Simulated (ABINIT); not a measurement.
**Ag3SI (Pm-3m): G0W0 with ABINIT, start to end**

Wanted: ground state, empty states, screening and self-energy for Ag3SI (Pm-3m).

Main program and level: ABINIT 10.8.3; PBEsol and many-body steps on it, plane waves.

### 1. The starting structure

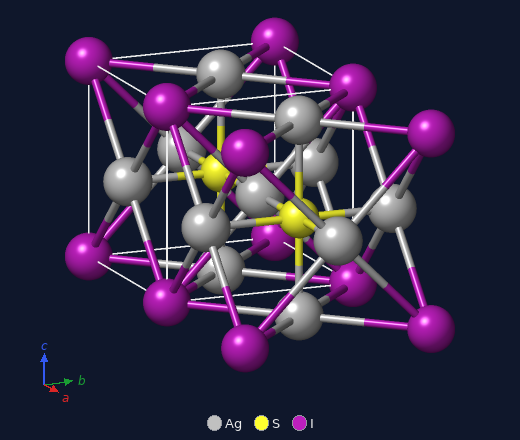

The starting structure, seen slightly off an axis (silver light grey, sulfur yellow, iodine pink). 2×1×1 cells are drawn. Some periodic images of atoms are drawn too.

Structure file:

```cif
data_structure
_symmetry_space_group_name_H-M 'P 1'
_symmetry_Int_Tables_number 1
_cell_length_a 4.8900
_cell_length_b 4.8900
_cell_length_c 4.8900
_cell_angle_alpha 90.000
_cell_angle_beta 90.000
_cell_angle_gamma 90.000
_cell_volume 116.93
loop_
_atom_site_label
_atom_site_type_symbol
_atom_site_fract_x
_atom_site_fract_y
_atom_site_fract_z
_atom_site_occupancy
Ag1 Ag 0.50000 0.50000 0.00000 1
Ag2 Ag 0.00000 0.50000 0.50000 1
Ag3 Ag 0.50000 0.00000 0.50000 1
S4 S 0.50000 0.50000 0.50000 1
I5 I 0.00000 0.00000 0.00000 1
```

The cell and positions come from the Crystallography Open Database and are kept as given unless a step says otherwise. Spin-orbit coupling is left out unless a step names it.

### 2. Ground state

This step: ABINIT 10.8.3; DFT, PBEsol, plane waves, norm-conserving pseudopotentials.

The ground-state density comes first.

File run.abi:

```
acell 3*1.0 Angstrom
rprim 
  4.890000000000 0.000000000000 0.000000000000
  0.000000000000 4.890000000000 0.000000000000
  0.000000000000 0.000000000000 4.890000000000
ntypat 3
znucl 47 16 53
natom 5
typat 1 1 1 2 3
xred 
  0.500000000000 0.500000000000 0.000000000000
  0.000000000000 0.500000000000 0.500000000000
  0.500000000000 0.000000000000 0.500000000000
  0.500000000000 0.500000000000 0.500000000000
  0.000000000000 0.000000000000 0.000000000000
pp_dirpath "pseudos"
pseudos "Ag.upf, S.upf, I.upf"
ecut 37
ngkpt 4 4 4
nshiftk 1
shiftk 0 0 0
kptopt 1
chksymbreak 0
nband 41
occopt 1
tolvrs 1e-10
nstep 60
prtwf 0
optforces 0
optstress 0
indata_prefix "in"
outdata_prefix "out"
tmpdata_prefix "tmp"
```

On the command line:

```console
$ OMP_NUM_THREADS=1 mpirun -n 4 abinit run.abi > log
```

Numbers of over 12 decimals in the logs are rounded to 6 here.

Output:

```text
.Version 10.8.3 of ABINIT. v10.8.2 released Aug 2026.

 Symmetries : space group Pm -3 m (#221); Bravais cP (primitive cubic)
================================================================================
 Values of the parameters that define the memory need of the present run
     intxc =       0    ionmov =       0      iscf =       7    lmnmax =       6
     lnmax =       6     mgfft =      54  mpssoang =       3    mqgrid =    3001
     natom =       5  nloc_mem =       1    nspden =       1   nspinor =       1
    nsppol =       1      nsym =      48    n1xccc =    2501    ntypat =       3
    occopt =       1   xclevel =       2
-    mband =          41        mffmem =           1         mkmem =           3
       mpw =        8496          nfft =      157464          nkpt =          10
================================================================================
  Rough estimation (10% accuracy) of disk space for files :
================================================================================

--------------------------------------------------------------------------------
------------- Echo of variables that govern the present computation ------------
--------------------------------------------------------------------------------
 -outvars: echo values of preprocessed input variables --------
            acell      1.8897261259E+00  1.8897261259E+00  1.8897261259E+00 Bohr

      chksymbreak           0
             ecut      3.70000000E+01 Hartree
-          fftalg         312

              ixc     -116133
              kpt      0.00000000E+00  0.00000000E+00  0.00000000E+00
                       2.50000000E-01  0.00000000E+00  0.00000000E+00
                       5.00000000E-01  0.00000000E+00  0.00000000E+00
                       2.50000000E-01  2.50000000E-01  0.00000000E+00
                       5.00000000E-01  2.50000000E-01  0.00000000E+00
                       5.00000000E-01  5.00000000E-01  0.00000000E+00
                       2.50000000E-01  2.50000000E-01  2.50000000E-01
                       5.00000000E-01  2.50000000E-01  2.50000000E-01
                       5.00000000E-01  5.00000000E-01  2.50000000E-01
                       5.00000000E-01  5.00000000E-01  5.00000000E-01
         kptrlatt        4    0    0      0    4    0      0    0    4
          kptrlen      3.69630430E+01
P           mkmem           3
            natom           5
            nband          41
            ngfft          54      54      54
             nkpt          10
            nstep          60
             nsym          48
           ntypat           3
              occ      2.000000  2.000000  2.000000  2.000000  2.000000  2.000000
                       2.000000  2.000000  2.000000  2.000000  2.000000  2.000000
                       2.000000  2.000000  2.000000  2.000000  2.000000  2.000000
                       2.000000  2.000000  2.000000  2.000000  2.000000  2.000000
                       2.000000  2.000000  2.000000  2.000000  2.000000  2.000000
                       2.000000  2.000000  2.000000  2.000000  2.000000  0.000000
                       0.000000  0.000000  0.000000  0.000000  0.000000
        optforces           0
        optstress           0
            prtwf           0
            rprim      4.8900000000E+00  0.0000000000E+00  0.0000000000E+00
                       0.0000000000E+00  4.8900000000E+00  0.0000000000E+00
[...]
spgroup         221

           tolvrs      1.00000000E-10

             xred      5.0000000000E-01  5.0000000000E-01  0.0000000000E+00
[...]
znucl       47.00000   16.00000   53.00000

================================================================================

 chkinp: Checking input parameters for consistency.

================================================================================
== DATASET  1 ==================================================================
-   mpi_nproc: 4, omp_nthreads: 1 (-1 if OMP is not activated)

--- !DatasetInfo
iteration_state: {dtset: 1, }
dimensions: {natom: 5, nkpt: 10, mband: 41, nsppol: 1, nspinor: 1, nspden: 1, mpw: 8496, }
cutoff_energies: {ecut:  37.0, pawecutdg:  -1.0, }
electrons: {nelect:   7.00000000E+01, charge:   0.00000000E+00, occopt:   1.00000000E+00, tsmear:   1.00000000E-02, }

 Real(R)+Recip(G) space primitive vectors, cartesian coordinates (Bohr,Bohr^-1):
 R(1)=  9.2407608  0.0000000  0.0000000  G(1)=  0.1082162  0.0000000  0.0000000
 R(2)=  0.0000000  9.2407608  0.0000000  G(2)=  0.0000000  0.1082162  0.0000000
 R(3)=  0.0000000  0.0000000  9.2407608  G(3)=  0.0000000  0.0000000  0.1082162
 Unit cell volume ucvol=  7.8908389E+02 bohr^3
 Angles (23,13,12)=  9.00000000E+01  9.00000000E+01  9.00000000E+01 degrees

 getcut: wavevector=  0.0000  0.0000  0.0000  ngfft=  54  54  54
         ecut(hartree)=     37.000   => boxcut(ratio)=   2.13413

--- Pseudopotential description ------------------------------------------------
- Ag Generated using ONCVPSP code by D. R. Hamann
- 47.00000  19.00000  180301                  znucl, zion, pspdat
12 -116133 2 -1 1538                          pspcod,pspxc,lmax,lloc,mmax
     nproj     2     2     2
  pspatm : epsatm=   27.64581140
         --- l  ekb(1:nproj) -->
[...]
pspatm: atomic psp has been read  and splines computed

- S Generated using ONCVPSP code by D. R. Hamann
- 16.00000   6.00000  180301                  znucl, zion, pspdat
12 -116133 2 -1 1146                          pspcod,pspxc,lmax,lloc,mmax
     nproj     2     2     2
  pspatm : epsatm=    8.71840686
         --- l  ekb(1:nproj) -->
[...]
pspatm: atomic psp has been read  and splines computed

- I Generated using ONCVPSP code by D. R. Hamann
- 53.00000   7.00000  180301                  znucl, zion, pspdat
12 -116133 2 -1 1182                          pspcod,pspxc,lmax,lloc,mmax
     nproj     2     2     2
  pspatm : epsatm=   18.14238455
         --- l  ekb(1:nproj) -->
[...]
pspatm: atomic psp has been read  and splines computed

   7.68587579E+03                                ecore*ucvol(ha*bohr**3)
--------------------------------------------------------------------------------

_setup2: Arith. and geom. avg. npw (full set) are    8474.891    8474.874

================================================================================

--- !BeginCycle
iteration_state: {dtset: 1, }
solver: {iscf: 7, nstep: 60, nline: 4, wfoptalg: 0, }
tolerances: {tolvrs: 1.00E-10, }

     iter   Etot(hartree)      deltaE(h)  residm     vres2
 ETOT  1  -485.99735117367    -4.860E+02 2.010E-01 4.463E+03
 ETOT  2  -487.09430671213    -1.097E+00 2.412E-02 7.678E+03
 ETOT  3  -488.51834215964    -1.424E+00 4.108E-02 8.675E+02
 ETOT  4  -488.60722142157    -8.888E-02 1.049E-02 3.060E+02
 ETOT  5  -488.65110088924    -4.388E-02 3.564E-03 4.672E+01
 ETOT  6  -488.65855142978    -7.451E-03 1.062E-02 3.589E-01
 ETOT  7  -488.65844255922     1.089E-04 2.380E-03 1.131E+00
 ETOT  8  -488.65860389402    -1.613E-04 2.763E-03 1.852E-01
 ETOT  9  -488.65863649998    -3.261E-05 2.415E-04 3.005E-05
 ETOT 10  -488.65863652634    -2.636E-08 4.915E-04 8.191E-06
 ETOT 11  -488.65863652758    -1.246E-09 1.361E-04 7.457E-08
 ETOT 12  -488.65863652756     2.115E-11 3.254E-04 1.350E-08
 ETOT 13  -488.65863652759    -2.808E-11 7.402E-05 1.332E-10
 ETOT 14  -488.65863652761    -2.365E-11 1.661E-04 4.018E-12

 At SCF step   14       vres2   =  4.02E-12 < tolvrs=  1.00E-10 =>converged.

--- !ResultsGS
iteration_state: {dtset: 1, }
comment   : Summary of ground state results
lattice_vectors:
- [  9.2407608,   0.0000000,   0.0000000, ]
- [  0.0000000,   9.2407608,   0.0000000, ]
- [  0.0000000,   0.0000000,   9.2407608, ]
lattice_lengths: [   9.24076,    9.24076,    9.24076, ]
lattice_angles: [ 90.000,  90.000,  90.000, ] # degrees, (23, 13, 12)
lattice_volume:   7.8908389E+02
convergence: {deltae: -2.365E-11, res2:  4.018E-12, residm:  1.661E-04, diffor:  0.000E+00, }
etotal    :  -4.88658637E+02
entropy   :   0.00000000E+00
fermie    :   2.11133888E-01
cartesian_stress_tensor: null
pressure_GPa: null
xred      :
- [  5.0000E-01,   5.0000E-01,   0.0000E+00, Ag]
- [  0.0000E+00,   5.0000E-01,   5.0000E-01, Ag]
- [  5.0000E-01,   0.0000E+00,   5.0000E-01, Ag]
- [  5.0000E-01,   5.0000E-01,   5.0000E-01,  S]
- [  0.0000E+00,   0.0000E+00,   0.0000E+00,  I]
cartesian_forces: null
force_length_stats: {min: null, max: null, mean: null, }

 Integrated electronic density in atomic spheres:
 ------------------------------------------------
 Atom  Sphere_radius  Integrated_density
[...]
================================================================================

 ----iterations are completed or convergence reached----

 Mean square residual over all n,k,spin=   41.281E-08; max=  16.610E-05
 reduced coordinates (array xred) for    5 atoms
       0.500000000000      0.500000000000      0.000000000000
       0.000000000000      0.500000000000      0.500000000000
       0.500000000000      0.000000000000      0.500000000000
       0.500000000000      0.500000000000      0.500000000000
       0.000000000000      0.000000000000      0.000000000000
 rms dE/dt=  0.0000E+00; max dE/dt=  0.0000E+00; dE/dt below (all hartree)
    1       0.000000000000      0.000000000000      0.000000000000
    2       0.000000000000      0.000000000000      0.000000000000
    3       0.000000000000      0.000000000000      0.000000000000
    4       0.000000000000      0.000000000000      0.000000000000
    5       0.000000000000      0.000000000000      0.000000000000

 cartesian coordinates (angstrom) at end:
    1      2.445000     2.445000     0.000000
    2      0.000000     2.445000     2.445000
    3      2.445000     0.000000     2.445000
    4      2.445000     2.445000     2.445000
    5      0.000000     0.000000     0.000000
 length scales=  1.889726125908  1.889726125908  1.889726125908 bohr
              =  1.000000000000  1.000000000000  1.000000000000 angstroms
 prteigrs : about to open file out_EIG
 Fermi (or HOMO) energy (hartree) =   0.21113   Average Vxc (hartree)=  -0.38940
 Eigenvalues (hartree) for nkpt=  10  k points:
 kpt#   1, nband= 41, wtk=  0.01563, kpt=  0.0000  0.0000  0.0000 (reduced coord)
  -3.13179   -3.13175   -3.13175   -1.79416   -1.79416   -1.79416   -1.79035   -1.79035
  -1.79035   -1.79031   -1.79031   -1.79031   -0.29893   -0.23557    0.05303    0.05303
   0.05303    0.06626    0.06626    0.06626    0.07174    0.07174    0.07486    0.07486
   0.09083    0.09083    0.09083    0.09996    0.10454    0.10454    0.10454    0.10640
   0.14904    0.14904    0.14904    0.23591    0.28307    0.28307    0.49030    0.49030
   0.49100
 prteigrs : prtvol=0 or 1, do not print more k-points.

--- !EnergyTerms
iteration_state     : {dtset: 1, }
comment             : Components of total free energy in Hartree
kinetic             :  1.66330719788677E+02
hartree             :  1.58253030549782E+02
xc                  : -7.61317251959460E+01
Ewald energy        : -2.79930285523685E+02
psp_core            :  9.74025176109418E+00
local_psp           : -4.64007822605617E+02
non_local_psp       : -2.91280530191856E+00
total_energy        : -4.88658636527613E+02
total_energy_eV     : -1.32970789009873E+04
band_energy         : -4.83412276522627E+01

== END DATASET(S) ==============================================================
================================================================================

 -outvars: echo values of variables after computation  --------
           etotal     -4.8865863653E+02
            nband          41
             nkpt          10
          spgroup         221
 [... the other variables as echoed above ...]

 Calculation completed.
```

Run time: 59 s. Hardware: 4 MPI ranks of Arm Neoverse V2, shared host; peak memory 0.43 GiB; 3.9 min of CPU time.

Numbers from this step:

```
total energy               : -13297.0789 eV
gap                        : 0.6743 eV
k of the valence top       : 0.5, 0.5, 0
k of the conduction bottom : 0, 0, 0
least direct gap           : 0.9045 eV
```

The gap is indirect, with the least direct gap 0.23 eV higher.

(Continued in part 2 of 3.)

[Paths, hosts, dates, memory and timing lines, banners, echoed tables and standing remarks are left out of the program output.]

[Logs are printed without paths, hosts, clocks, repeated set-up lines and the standing remarks that a program may print on its own settings, such as how far it seeks lower states.]

[Runs of the session that timed out or met a known fault of the program may be left out.]

[Hosts, paths, dates, database ids (printed as entryN), source tags and the programs' standing remarks are cut or masked in the printed files.]

[G0W0 gaps are taken among the corrected bands and points alone; a level outside them can change the order at an edge.]

[Where the unnamed code stands beside ABINIT at settings called matched, ABINIT's density can come from a denser mesh and the files from another edition; pairs whose starting gaps differed by over 0.03 eV were left out, so agreement reads better than it is.]
